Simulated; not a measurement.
## Run report: EuMg, single-point calculation

The run: single-point calculation of EuMg (Pm-3m, 2 atoms in the cell). Method and program: DFT, PBE, PAW with the program's default frozen-core files, scalar-relativistic, spin-polarised.

The structure derives from a Materials Project entry. It belongs to a series of runs on one base structure; here: free moments from the typed start, PAW files. Figures and captions count atoms from 1; the log counts them from 0 in places.

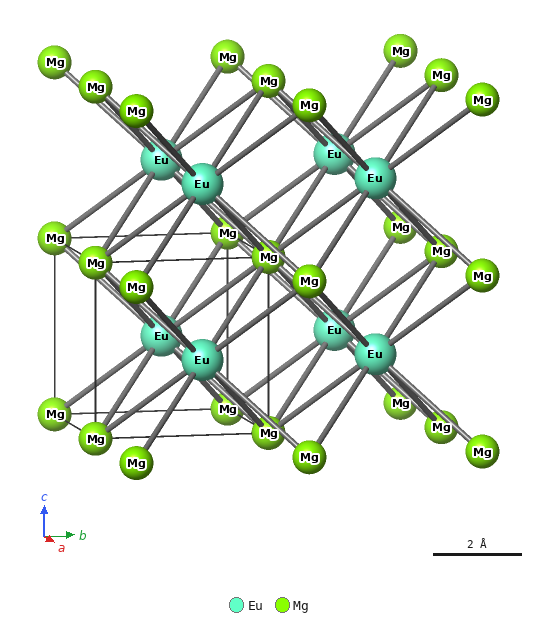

**Figure 1.** The structure (ball-and-stick view of the cell of the calculation, repeated 2 × 2 × 2, seen slightly off an axis). Near neighbours in the crystal (not all of them lie inside the picture): Eu has 8 Mg at 3.50 Å; Mg has 8 Eu at 3.50 Å.

## Key numbers

```json
{"quantity": "outcome", "value": "converged"}
{"quantity": "space group (tolerance 0.01 Å)", "value": "Pm-3m (221)"}
{"quantity": "electrons treated", "value": "27"}
{"quantity": "free energy", "value": "−10690.4842 eV"}
{"quantity": "Fermi energy", "value": "7.612 eV"}
{"quantity": "net moment of the cell", "value": "7.24 μB"}
{"quantity": "integrated absolute moment", "value": "7.24 μB"}
{"quantity": "pressure", "value": "−0.53 GPa"}
{"quantity": "electronic character", "value": "metal"}
{"quantity": "largest force (length of the vector)", "value": "under 0.001 eV/Å"}
{"quantity": "hardware", "value": "1 thread of Arm Neoverse V2, 24 GiB of memory available, shared host"}
{"quantity": "wall time", "value": "9.8 s"}
{"quantity": "peak memory", "value": "0.41 GiB"}
```

## The input
```yaml
crystal:
  lattice:
    - [4.04133276, 0.0, 0.0]
    - [0.0, 4.04133276, 0.0]
    - [0.0, 0.0, 4.04133276]
  atoms:
    - { symbol: Eu, position: [0.5, 0.5, 0.5], spin: 7.0 }
    - { symbol: Mg, position: [0.0, 0.0, 0.0] }
magnetization:
  spin_polarized: true
kpoints:
  mp_grid: { grid: [8, 8, 8] }
scf:
  occupations: { method: fermi_dirac, width: 0.05 }
hamiltonian:
  xc: pbe
  pseudopotentials: { kind: paw }
output:
  forces: true
  stress: true
  eigenvalues: true
  populations: true
  dos: { projected: true, de: 0.1, e_range: [-8, 5] }
  write_density: true
  write_potential: true
  elf: true
  volumetric_format: npy
```

Launch command:
```bash
dft run input.yaml --threads 1 --pin off --max-ram 3072MiB --backend cpu --events-out ev --progress --plain --runs-dir out
```

## Output
```
Eu: projections on atomic orbitals take those of the free atom [Kr 4d10] 4f7 5s2 5p6 5d0 6s2, of charge +0.00 (hamiltonian.pseudopotentials.projection_atoms); the dataset's partial waves leave at most 1.0e-3 of an orbital's norm unspanned inside its sphere
Engine: dft, aarch64-unknown-linux-gnu
Pseudopotentials: kind: paw
Pseudopotential: Eu, paw, valence charge 17, recommended cutoff 420 eV (normal), Eu.paw
Pseudopotential: Mg, paw, valence charge 10, recommended cutoff 420 eV (normal), Mg.paw
Functional definition: PBE
  parameter kappa = 0.804
  parameter beta = 0.06672455060314922
  exchange = pbe_x(kappa = kappa, mu = beta*pi^2/3)
  correlation = pbe_c(beta = beta)
Crystal: 2 atoms, lattice volume = 66.005 Å³
Basis set: ecut = 420 eV, 1309 PW (Γ), exchange–correlation on 60×60×60 points (8 copies of the dense FFT grid, shifted against one another)
Bands: 21, of which v1, the nominal top of the filled ones, is band 14 counted from 1 (13 counted from 0)
Symmetry: 48 space group operations
Space group: Pm-3m (ITA 221), of the structure as read, at distance tolerance 4.0e-5 Å
Magnetic group: BNS 221.92 (UNI 1594), of the structure as read, at distance tolerance 4.0e-5 Å
k-points: 35 of 512
Non-local potential: Eu, projectors of the file, l = 0: 3, l = 1: 2, l = 2: 2, l = 3: 3
Non-local potential: Mg, projectors of the file, l = 0: 3, l = 1: 2, l = 2: 1
PAW form: soft (Blöchl's): semilocal exchange-correlation on the pseudo side does not see the compensation charge
PAW one-centre angular grid: Eu, 590 points (default); XC on 64 Gauss nodes
PAW one-centre angular grid: Mg, 110 points (default); XC on 64 Gauss nodes
Initial density: superposition of atomic densities (chi_scale 0.1, normalization cell)
Starting moments: Σ|m| = 7 μB on 1 of 2 sites
Initial wavefunctions: pseudopotential atomic-orbital guess
Functional: x = pbe(κ = 0.804, μ = 0.2195149727645171), c = pbe(β = 0.06672455060314922)
iter 1 solved again at ethr=1.82e-3 eV; its pass at ethr=3.10e-3 eV (dr2=4.91e-1 eV) is discarded
SCF iter   1: F=—  HF=-10689.578169 eV  |F-HF|=—  |Δ(HF+E_count)|=         —  Δρ=3.79e-2 (↑3.79e-2 ↓1.60e-2)  dr2=4.94e-1  dr2_m=4.05e-1  M=7.167 μB ∫|m|=7.167 μB  β_m=0.30  ethr=1.82e-3  ⟨swp⟩=1.0  Hψ=8061  notcnv=0
Mixer restart at iter 1: flushing history
preconditioner: auto → Kerker (q_TF=auto, 2.351 Å⁻¹)  [metal: Δε(μ)=0.006 eV  Ē_g=3.840 eV  σ=0.050 eV  W_gap=0.03  n_scr=18 (ndim 8)  ℏωp=15.2 eV  f_vac=0.000  D(μ)=6.23/eV (n_scr^D=80)]
spin=Collinear: Kerker preconditioning applied to the charge; magnetization (m = ρ↑ − ρ↓) channel mixes plain (no charge-response kernel on spin).
SCF iter   2: F=—  HF=-10689.865165 eV  |F-HF|=—  |Δ(HF+E_count)|=   2.87e-1  Δρ=2.32e-2 (↑2.32e-2 ↓1.13e-2)  dr2=1.99e-1  dr2_m=1.65e-1  M=7.156 μB ∫|m|=7.156 μB  β_m=0.47  ethr=1.82e-3  ⟨swp⟩=3.0  Hψ=2603  notcnv=0
SCF iter   3: F=—  HF=-10690.228569 eV  |F-HF|=—  |Δ(HF+E_count)|=   3.63e-1  Δρ=1.28e-2 (↑1.28e-2 ↓3.96e-3)  dr2=1.03e-1  dr2_m=3.58e-2  M=7.203 μB ∫|m|=7.203 μB  β_m=0.67  ethr=7.35e-4  ⟨swp⟩=2.9  Hψ=3086  notcnv=0
SCF iter   4: F=—  HF=-10690.457098 eV  |F-HF|=—  |Δ(HF+E_count)|=   2.29e-1  Δρ=3.92e-3 (↑3.92e-3 ↓2.57e-3)  dr2=3.24e-2  dr2_m=1.59e-3  M=7.266 μB ∫|m|=7.266 μB  β_m=0.84  ethr=3.83e-4  ⟨swp⟩=3.4  Hψ=3366  notcnv=0  defer=14
SCF iter   5: F=—  HF=-10690.482881 eV  |F-HF|=—  |Δ(HF+E_count)|=   2.58e-2  Δρ=6.90e-4 (↑6.90e-4 ↓6.39e-4)  dr2=1.27e-3  dr2_m=5.33e-5  M=7.258 μB ∫|m|=7.258 μB  β_m=0.92  ethr=1.20e-4  ⟨swp⟩=3.5  Hψ=3479  notcnv=0  defer=33
SCF iter   6: F=—  HF=-10690.483461 eV  |F-HF|=—  |Δ(HF+E_count)|=   5.80e-4  Δρ=3.59e-4 (↑3.59e-4 ↓2.33e-4)  dr2=2.66e-4  dr2_m=1.93e-5  M=7.247 μB ∫|m|=7.247 μB  β_m=0.96  ethr=4.71e-6  ⟨swp⟩=2.5  Hψ=2485  notcnv=0  defer=53
SCF iter   7: F=—  HF=-10690.483491 eV  |F-HF|=—  |Δ(HF+E_count)|=   2.98e-5  Δρ=9.18e-5 (↑9.18e-5 ↓4.61e-5)  dr2=7.79e-6  dr2_m=1.27e-6  M=7.241 μB ∫|m|=7.241 μB  β_m=0.98  ethr=9.86e-7  ⟨swp⟩=2.0  Hψ=2224  notcnv=0  defer=53
SCF iter   8: F=—  HF=-10690.484234 eV  |F-HF|=—  |Δ(HF+E_count)|=   7.43e-4  Δρ=2.71e-5 (↑2.71e-5 ↓1.42e-5)  dr2=5.28e-7  dr2_m=1.05e-7  M=7.240 μB ∫|m|=7.240 μB  β_m=0.89  ethr=2.89e-8  ⟨swp⟩=2.0  Hψ=2465  notcnv=0  defer=53
SCF iter   9: F=—  HF=-10690.484234 eV  |F-HF|=—  |Δ(HF+E_count)|=   2.96e-7  Δρ=1.16e-5 (↑1.16e-5 ↓3.32e-6)  dr2=1.10e-7  dr2_m=2.37e-8  M=7.240 μB ∫|m|=7.240 μB  β_m=0.95  ethr=1.96e-9  ⟨swp⟩=2.0  Hψ=2422  notcnv=0  defer=53
SCF iter  10: F=—  HF=-10690.484235 eV  |F-HF|=—  |Δ(HF+E_count)|=   1.99e-7  Δρ=1.27e-6 (↑1.27e-6 ↓7.26e-7)  dr2=2.45e-9  dr2_m=2.75e-10  M=7.240 μB ∫|m|=7.240 μB  β_m=0.97  ethr=4.07e-10  ⟨swp⟩=2.0  Hψ=2167  notcnv=0  defer=53
iter 11 met the thresholds in force, and the SCF goes on: an eigenvalue changes by 0.51 meV, over its tolerance of 0.50 meV (output.eigenvalues, Limitations)
SCF iter  11: F=-10690.484235 eV  HF=-10690.484235 eV  |F-HF|=7.36e-9  |Δ(HF+E_count)|=   3.80e-9  Δρ=3.47e-6 (↑3.47e-6 ↓1.43e-7)  dr2=7.31e-9  dr2_m=1.84e-9  M=7.240 μB ∫|m|=7.240 μB  β_m=0.99  ethr=9.09e-12  ⟨swp⟩=7.3  Hψ=8316  notcnv=0
SCF iter  12: F=-10690.484235 eV  HF=-10690.484235 eV  |F-HF|=1.82e-12  |Δ(HF+E_count)|=  5.89e-10  Δρ=4.58e-8 (↑4.57e-8 ↓4.58e-8)  dr2=6.33e-12  dr2_m=4.50e-13  M=7.240 μB ∫|m|=7.240 μB  ethr=9.09e-12  ⟨swp⟩=4.9  Hψ=6499  notcnv=0
SCF 1 converged in 12 iterations: F = -10690.484235 eV  dr2 = 6.33e-12
  greatest PAW one-centre occupation: 1.001 electrons in one spin orbital (limit 2), on the Eu atom at site 0 (counted from 0), in its partial waves of l = 0
```

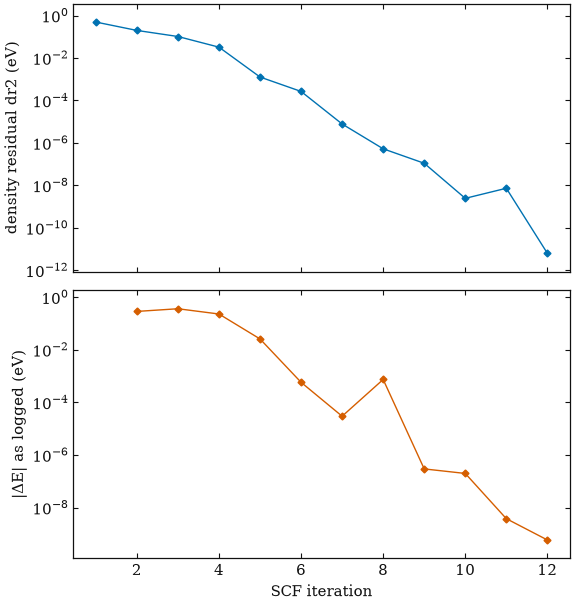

**Figure 2.** Convergence of the self-consistent field: density residual dr2 and size of the energy change against the SCF iteration. The residual comes down, with one marked jump up, by a factor of about 3, at step 11.

```
SCF converged after 12 iterations
an eigenvalue changed by more than its tolerance at an iteration that met the thresholds in force, so the SCF went on 1 time: the last check found none over its tolerance
Magnetization: 7.2399 μB (17.1199 up, 9.8801 down)
Absolute magnetization: 7.2404 μB (∫|ρ↑−ρ↓|, with the PAW one-centre terms)
Spin contamination: 0.0106 ħ² per cell (⟨S²⟩ above its minimum at these occupations)
Per-site moments (μB) at R_I (Å): [(6.901145593848756, 1.4437074445638407), (0.05361691685001581, 1.4437074445638407)]
Free energy (F): -10690.484235 eV
Harris-Foulkes:  -10690.484235 eV  (|F-HF|=1.82e-12)
Internal energy: -10690.463675 eV  (E = F + TS)
E sigma→0 (E₀):  -10690.473955 eV
Entropy (-TS):   -0.020559 eV (-10.280 meV/atom)
Fermi energy:    7.612346 eV
--- Per-component energies (eV) ---
  E_band       = -405.984411
  E_kinetic    = 425.550254
  E_local      = -3782.838028  (includes V_loc(G=0)·N_el)
  E_nonlocal   = 567.908180
  E_hartree    = 1435.797731
  E_xc         = -205.108957
  E_vxc        = -238.758639  (∫ρ·V_xc dr)
  E_paw        = -6679.710959  (= ΣΔE_a)
  E_vpaw       = -249.441582  (= ΣTr[D̂ρ^β])
  E_aug_tail   = -0.000002  (compensation charges beyond the density's cutoff)
  E_ewald      = -2452.061893
  E_smearing   = -0.020559  (= −TS)
  E_closure    = 0.000000  (closes the sum)
  Σ components = -10690.484235   (vs F -10690.484235, Δ=0.00e0)
--- Forces (eV/Å), atoms counted from 1 ---
  atom   1  Eu     0.00000000    -0.00000000     0.00000000
  atom   2  Mg    -0.00000000     0.00000000     0.00000000
  max |Σ_I F_I| component: 6.31e-30 eV/Å
--- Stress (GPa, compression-positive) ---
       -0.533845       0.000000       0.000000
        0.000000      -0.533845       0.000000
        0.000000       0.000000      -0.533845
  P = ⅓ Tr σ = -0.5338 GPa (-5.338 kbar)
--- Band table (eV; the first three rows and the last of 70) ---
  k-point 0 ↑: bands = ["-68.2165", "-34.9719", "-34.9719", "-34.9719", "-33.8561", "-12.5434", "-12.5434", "-12.5434", "2.3639", "7.2132", "7.2132", "7.2132", "7.2432", "7.2432", "7.2432", "7.2557", "7.6300", "7.6300", "11.4176", "11.4176", "11.4176"]
  k-point 1 ↑: bands = ["-68.2165", "-34.9721", "-34.9719", "-34.9719", "-33.8550", "-12.5702", "-12.5411", "-12.5411", "2.5451", "7.1954", "7.2189", "7.2189", "7.2234", "7.2475", "7.2475", "7.2526", "7.5607", "7.7325", "10.6534", "10.6534", "11.3157"]
  k-point 2 ↑: bands = ["-68.2165", "-34.9725", "-34.9719", "-34.9719", "-33.8525", "-12.6340", "-12.5356", "-12.5356", "3.0659", "6.9832", "7.1953", "7.2294", "7.2294", "7.2449", "7.2453", "7.2642", "7.2642", "7.9826", "9.9077", "9.9077", "11.1799"]
  k-point 34 ↓: bands = ["-68.2139", "-34.9700", "-34.9700", "-34.9700", "-30.7334", "-10.3727", "-10.3727", "-10.3727", "6.9719", "6.9719", "6.9719", "8.4013", "11.3450", "11.3450", "11.3450", "11.9834", "11.9834", "11.9834", "12.2487", "12.2487", "12.2487"]
--- Löwdin populations: 2 sites ---
  site symbol       q [e]    m [muB]
     0     Eu     17.7981     7.2112
     1     Mg      8.9604    -0.0148
  spilling = 0.008945 (of n_electrons = 27.000000)
```

## File populations.tsv
```
# site	symbol	l	j	q_up	q_dn
# orbitals = lowdin
# n_electrons = 27.000000
# spilling = 0.008945
# projection_atom_Eu: [Kr 4d10] 4f7 5s2 5p6 5d0 6s2
0	Eu	0_5S	-	0.979741	0.982086
0	Eu	0_6S	-	0.478933	0.445901
0	Eu	1_5P	-	2.992638	2.986743
0	Eu	2_5D	-	1.200810	0.869441
0	Eu	3_4F	-	6.852520	0.009253
1	Mg	0_2S	-	0.996037	0.995823
1	Mg	0_3S	-	0.476879	0.491966
1	Mg	1_2P	-	2.999882	2.999837
```

## File v_z.tsv
```
# z_ang	v_es[eV]	v_tot_up[eV]	v_tot_dn[eV]
# format = dft-planar-average/11
# xc	pbe
# density_cutoff_ev	1680
# datasets	Eu=:simpson_from_first_knot:soft	Mg=:simpson_from_first_knot:soft
# lattice	4.041332760	0.000000000	0.000000000
# lattice	0.000000000	4.041332760	0.000000000
# lattice	0.000000000	0.000000000	4.041332760
# sites	2
# site	63	2.020666380	2.020666380	2.020666380
# site	12	0.000000000	0.000000000	0.000000000
0.000000	2.417399e0	-5.821002e0	-5.633065e0
0.134711	2.732784e0	-5.468191e0	-5.278838e0
0.269422	3.582665e0	-4.512480e0	-4.310490e0
0.404133	4.700851e0	-3.208212e0	-2.997298e0
0.538844	5.736659e0	-1.933113e0	-1.730977e0
0.673555	6.408468e0	-1.100649e0	-8.943696e-1
0.808267	6.624756e0	-8.957485e-1	-6.623189e-1
0.942978	6.446002e0	-1.305164e0	-1.020424e0
1.077689	5.901262e0	-2.258646e0	-1.895376e0
1.212400	4.958135e0	-3.668343e0	-3.227220e0
1.347111	3.722262e0	-5.402966e0	-4.900156e0
1.481822	2.375452e0	-7.224129e0	-6.673726e0
1.616533	1.090432e0	-8.897128e0	-8.308142e0
1.751244	2.976040e-2	-1.023458e1	-9.614492e0
1.885955	-6.745196e-1	-1.108974e1	-1.045056e1
2.020666	-9.224013e-1	-1.138605e1	-1.074030e1
2.155377	-6.745196e-1	-1.108974e1	-1.045056e1
2.290089	2.976040e-2	-1.023458e1	-9.614492e0
2.424800	1.090432e0	-8.897128e0	-8.308142e0
2.559511	2.375452e0	-7.224129e0	-6.673726e0
2.694222	3.722262e0	-5.402966e0	-4.900156e0
2.828933	4.958135e0	-3.668343e0	-3.227220e0
2.963644	5.901262e0	-2.258646e0	-1.895376e0
3.098355	6.446002e0	-1.305164e0	-1.020424e0
3.233066	6.624756e0	-8.957485e-1	-6.623189e-1
3.367777	6.408468e0	-1.100649e0	-8.943696e-1
3.502488	5.736659e0	-1.933113e0	-1.730977e0
3.637199	4.700851e0	-3.208212e0	-2.997298e0
3.771911	3.582665e0	-4.512480e0	-4.310490e0
3.906622	2.732784e0	-5.468191e0	-5.278838e0
```

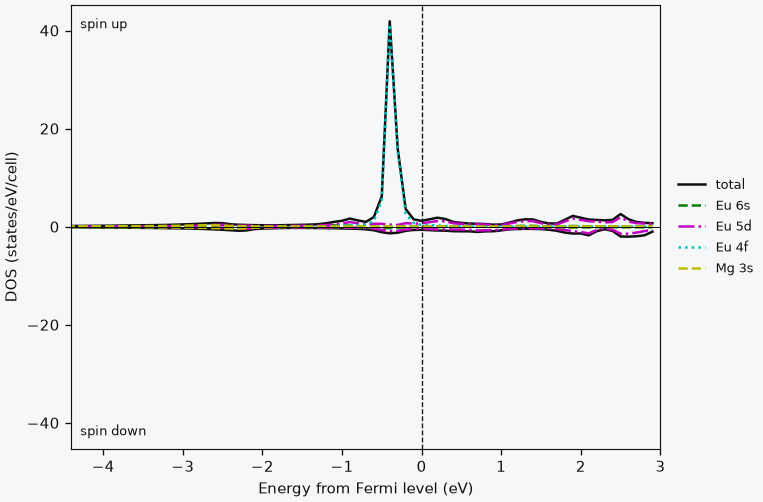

**Figure 3.** Density of states (projected on Löwdin-orthogonalised atomic shells), with energies from the Fermi level. There are states at the Fermi level: a metal at this level of theory.

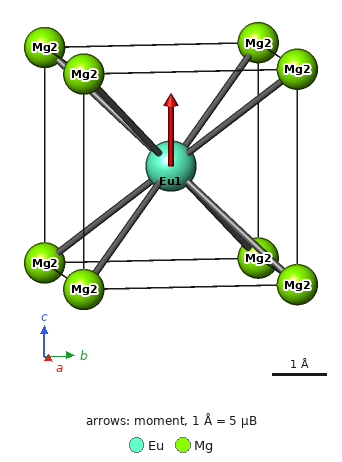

**Figure 4.** Magnetic moments of the sites as red arrows (ball-and-stick view of the cell of the calculation, seen slightly off an axis; atoms are numbered from 1 in the order of the input); small moments hardly show. The run is collinear, so the axis drawn is arbitrary. Site moments: Eu1 (6.90 μB); Mg2 (0.05 μB). They are counted near the atoms and needn't add up to the moment of the cell.

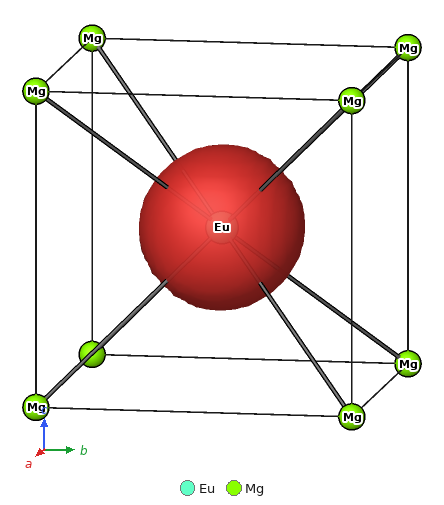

**Figure 5.** Isosurfaces of the spin density at +0.1 (red) and −0.1 e/Å³ (blue), seen slightly off an axis. Sticks mark near contacts. The outline is the cell set on symmetry axes. The cell of the calculation (2 atoms) carries 7.2 μB net. Only one sign reaches the isovalue. The fields are those of the smooth PAW valence density.

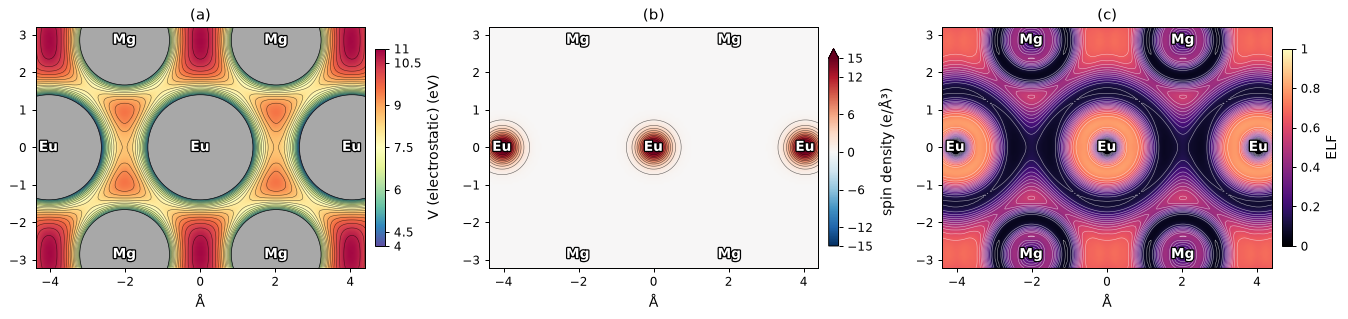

**Figure 6.** (a) electrostatic potential (local pseudopotential plus Hartree) felt by an electron; (b) spin density (up minus down); (c) ELF on the (011̄) plane of the conventional cell. Grey discs, where drawn, cover atomic cores. The section cuts through Eu and Mg sites. Eu–Mg (3.50 Å): the ELF is about 0.20 at the midpoint; no shared electron pair. The strong features right at Eu lie inside the PAW spheres (semicore, d or f shells) and say nothing about bonding. The cell of the calculation (2 atoms) carries 7.2 μB net. Outside the cores the potential energy rises away from the atoms and is highest about 2.0 Å from the nearest atoms; outside the discs it spans about 6 eV, and its zero is arbitrary.
